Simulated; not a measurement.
# The cluster Ge3O4+: geometry, orbitals and charge

What does the cluster Ge3O4+ look like as a doublet, and where do its frontier electrons sit?

Computed with an electronic-structure code, Gaussian basis. Level: UKS PBE0-D4/def2-TZVP.

The runs, in order: a search for the lowest solution at PBE0-D4/def2-SVP; a single point at PBE0-D4/def2-TZVP.

7 further runs of the same task are left out: 5 that didn't finish, 2 set aside as unsound or not needed. Runs told in other sessions of the task aren't counted.

## Step 1: The geometry

The geometry is that of the doublet, from an earlier relaxation (r2SCAN-D4/def2-SVP). At that level it is the lowest of the isomers that a small search found.

7 atoms, charge 1, spin multiplicity 2.

Atoms are counted from 1 here; the program's logs count them from 0.

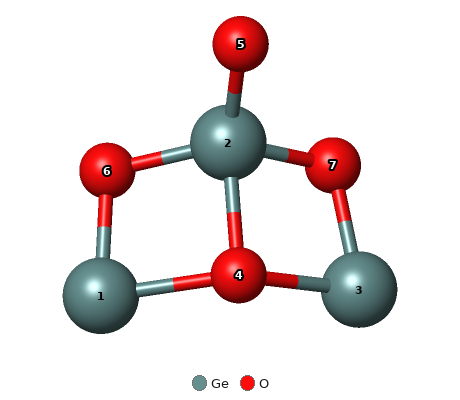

The structure; germanium teal, oxygen red; atoms are numbered from 1 in the order of the file.

As a file:

```xyz
7

Ge   -0.5412   -2.1088    0.6188
Ge    0.1911    0.5689    0.4729
Ge   -0.4088    0.2031   -2.2166
O     0.2449   -0.9214   -0.7395
O     1.5911    1.3540    1.1773
O    -0.5963   -0.5575    1.5818
O    -0.4808    1.4616   -0.8946
```

The ion is computed in the gas phase, without counter-ions or solvent.

Bonds by kind at the end (by distance):

| bond | count | shortest (Å) | longest (Å) |
| --- | --- | --- | --- |
| Ge–O | 8 | 1.753 | 1.968 |

## Step 2: Searching for the lowest solution, PBE0-D4/def2-SVP

start.molden holds the orbitals of an earlier run on this state, given as this run's starting guess.

Contents of in.yaml:

```yaml
crystal:
  periodic: [false, false, false]
  atoms:
    - {symbol: Ge, position_ang: [-0.541155, -2.108785, 0.618757]}
    - {symbol: Ge, position_ang: [0.191093, 0.568946, 0.472905]}
    - {symbol: Ge, position_ang: [-0.408837, 0.203082, -2.216624]}
    - {symbol: O, position_ang: [0.244945, -0.921364, -0.739516]}
    - {symbol: O, position_ang: [1.591094, 1.353962, 1.177308]}
    - {symbol: O, position_ang: [-0.596318, -0.557466, 1.581797]}
    - {symbol: O, position_ang: [-0.480812, 1.461635, -0.894636]}
basis:
  gaussian: {orbitals: def2-SVP, initial_orbitals: start.molden}
total_charge: 1
magnetization: {spin_polarized: true, initial_magnetization: 1}
hamiltonian: {xc: pbe0, dispersion: d4}
output: {orbitals: {seedname: orbitals}}
```

On the command line:

```sh
$ dft run in.yaml --threads 4 --pin off --events-out ev --progress --plain --max-ram 4787MiB
```

Log:

```text
Functional definition: PBE0
  name "PBE0"
  cite "Adamo & Barone, J. Chem. Phys. 110, 6158 (1999) doi:10.1063/1.478522"
  cite "Perdew, Burke & Ernzerhof, Phys. Rev. Lett. 77, 3865 (1996) doi:10.1103/PhysRevLett.77.3865"
  parent pbe
  parameter a = 0.25
  parameter kappa = 0.804
  parameter beta = 0.06672455060314922
  exchange = (1 - a)*pbe_x(kappa = kappa, mu = beta*pi^2/3) + a*exact_x
  correlation = pbe_c(beta = beta)
1452 factors; integrals over basis functions are off by at most 4.9e-4 eV
mean field evaluation 1: about -177679.1705 eV, gradient 4.2e0 eV
mean field evaluation 2: about -177679.2579 eV, gradient 1.2e-1 eV
mean field evaluation 4: about -177679.3073 eV, gradient 2.1e-3 eV
mean field evaluation 8: about -177679.3073 eV, gradient 2.2e-5 eV
mean field evaluation 16: about -177678.4231 eV, gradient 1.3e1 eV
mean field evaluation 32: about -177679.3073 eV, gradient 1.8e-4 eV
mean field -177679.30726542 eV, -6529.5941066443 hartree, gradient 4.2e-6 eV, S^2 0.753796; 3 other end points of the search recorded, 0 dependent functions left out
reference -177679.30729410 eV, -6529.5941076983 hartree; 64, 63 occupied and 88, 89 virtual orbitals, 1452 factors
Total energy: -177679.58155263 eV, -6529.6041865133 hartree
```

Wall time 18 s (4 threads of Arm Neoverse V1, shared host); peak memory 0.94 GiB.

From the report: HOMO -13.66 eV, LUMO -9.66 eV (over both spins); ⟨S²⟩ 0.754 (pure: 0.75).

## Step 3: Single point, PBE0-D4/def2-TZVP

Changes to in.yaml since step 2:

```diff
@@ -11,3 +11,3 @@
 basis:
-  gaussian: {orbitals: def2-SVP, initial_orbitals: start.molden}
+  gaussian: {orbitals: def2-TZVP, initial_orbitals: start.molden}
 total_charge: 1
@@ -15,2 +15,3 @@
 hamiltonian: {xc: pbe0, dispersion: d4}
+scf: {omitted_lower_state_checks: [starts]}
 output: {orbitals: {seedname: orbitals}}
```

The command is unchanged.

Log:

```text
Functional definition: PBE0
  name "PBE0"
  cite "Adamo & Barone, J. Chem. Phys. 110, 6158 (1999) doi:10.1063/1.478522"
  cite "Perdew, Burke & Ernzerhof, Phys. Rev. Lett. 77, 3865 (1996) doi:10.1103/PhysRevLett.77.3865"
  parent pbe
  parameter a = 0.25
  parameter kappa = 0.804
  parameter beta = 0.06672455060314922
  exchange = (1 - a)*pbe_x(kappa = kappa, mu = beta*pi^2/3) + a*exact_x
  correlation = pbe_c(beta = beta)
these checks for a lower state are left out or cut short: starts
1807 factors; their error is unknown
mean field evaluation 1: about -177704.2934 eV, gradient 1.8e2 eV
mean field evaluation 2: about -177709.9348 eV, gradient 6.6e0 eV
mean field evaluation 4: about -177710.9440 eV, gradient 2.4e-1 eV
mean field evaluation 8: about -177710.9443 eV, gradient 1.9e-5 eV
mean field -177710.94425921 eV, -6530.7567447215 hartree, gradient 2.1e-6 eV, S^2 0.754100; 0 other end points of the search recorded, 0 dependent functions left out
reference -177710.94428603 eV, -6530.7567457071 hartree; 64, 63 occupied and 204, 205 virtual orbitals, 1807 factors
Total energy: -177711.21854456 eV, -6530.7668245222 hartree
Checks for a lower state left out: starts
```

It took 84 s on 4 threads of Arm Neoverse V1, shared host; peak memory 1.6 GiB.

HOMO -13.58 eV, LUMO -9.62 eV (over both spins); ⟨S²⟩ 0.754 (pure: 0.75).

Mulliken charges, from this run's orbitals:

| atom | value (e) |
| --- | --- |
| Ge1 | 0.81 |
| Ge2 | 1.04 |
| Ge3 | 0.81 |
| O4 | -0.61 |
| O5 | -0.17 |
| O6 | -0.45 |
| O7 | -0.45 |

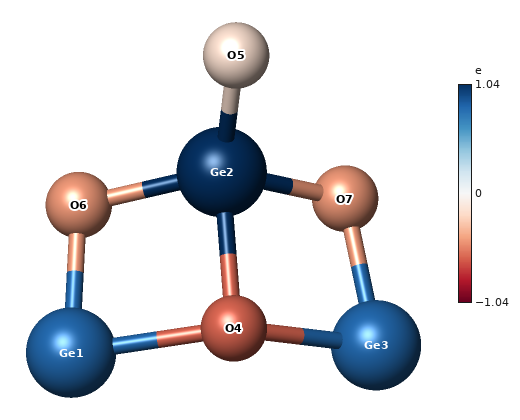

Mulliken charges, from this run's orbitals, as colours on the atoms.

Mulliken spin populations:

| atom | value (e) |
| --- | --- |
| Ge1 | 0.00 |
| Ge2 | -0.02 |
| Ge3 | 0.00 |
| O4 | 0.00 |
| O5 | 0.99 |
| O6 | 0.02 |
| O7 | 0.02 |

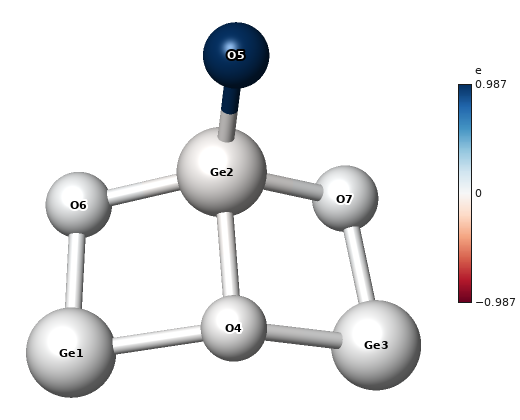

Mulliken spin populations, as colours on the atoms.

Largest Mayer bond orders: Ge2–O5 1.21; Ge2–O6 1.08; Ge2–O7 1.08; Ge3–O7 0.98; Ge1–O6 0.98; Ge2–O4 0.64; Ge1–O4 0.61; Ge3–O4 0.61.

## Step 4: Results

| quantity | value |
| --- | --- |
| point group | Cs |
| commonest bond | Ge–O, 8 of mean length 1.850 Å |
| HOMO, LUMO at PBE0-D4/def2-TZVP (over both spins) | -13.58, -9.62 eV |
| ⟨S²⟩ | 0.754 |

No usable vibrations, so a minimum isn't proven. Whether this spin is the lowest isn't tested here. The point group is read from a loosely relaxed geometry; soft torsions can leave it below the true symmetry.
